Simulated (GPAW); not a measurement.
# MgTe: how losses change with momentum transfer

MgTe (space group P6₃mc, No. 186); a = 4.520 Å and c = 7.330 Å. GPAW computed the loss function with PBE in the random-phase approximation, with local fields, on 8 × 8 × 5 k-points and with Lorentzian lines of 0.20 eV full width. Each curve belongs to one momentum that the fast electron hands over, and is widened by a Gaussian of 0.8 eV, much as a spectrometer would do.

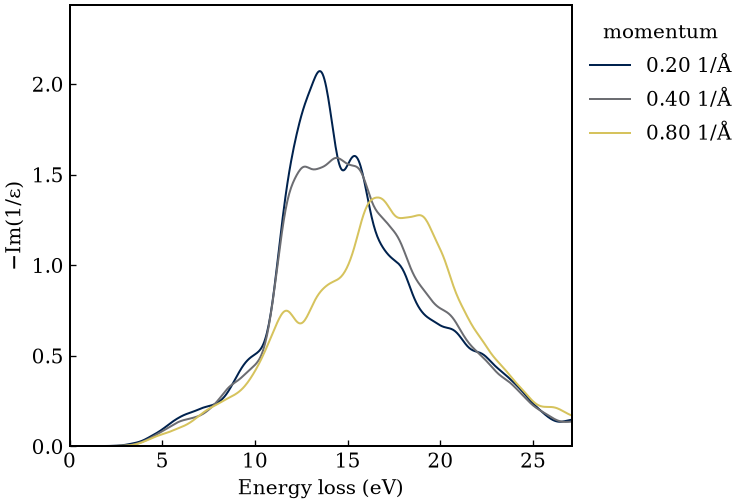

| momentum (1/Å) | highest point (eV) | its height |
| --- | --- | --- |
| 0.20 | 13.5 | 2.07 |
| 0.40 | 14.4 | 1.59 |
| 0.80 | 16.6 | 1.37 |

The highest point moves up with momentum, from 13.5 to 16.6 eV. Such a step can come from weight that passes from one maximum to another, rather than from one excitation that shifts. All momenta lie at a right angle to the main axis.

Small ripples in the curves can come from the mesh.

Wall times in the study that this comes from, which may hold more runs than are used here (GPAW, PBE, MgTe, 4 atoms, cutoff 500 eV), all on 1 thread of Arm Neoverse V1, shared host:

| run | k-mesh | local-field cutoff | wall time |
| --- | --- | --- | --- |
| SCF | 6×6×3 | – | 22 s |
| states at fixed density | 8×8×5 | – | 7.2 min |
| loss spectrum | 8×8×5 | 60 eV | 3.7 min |

Each time is that of one step. Some steps read the files of earlier runs, which need not all be listed here.
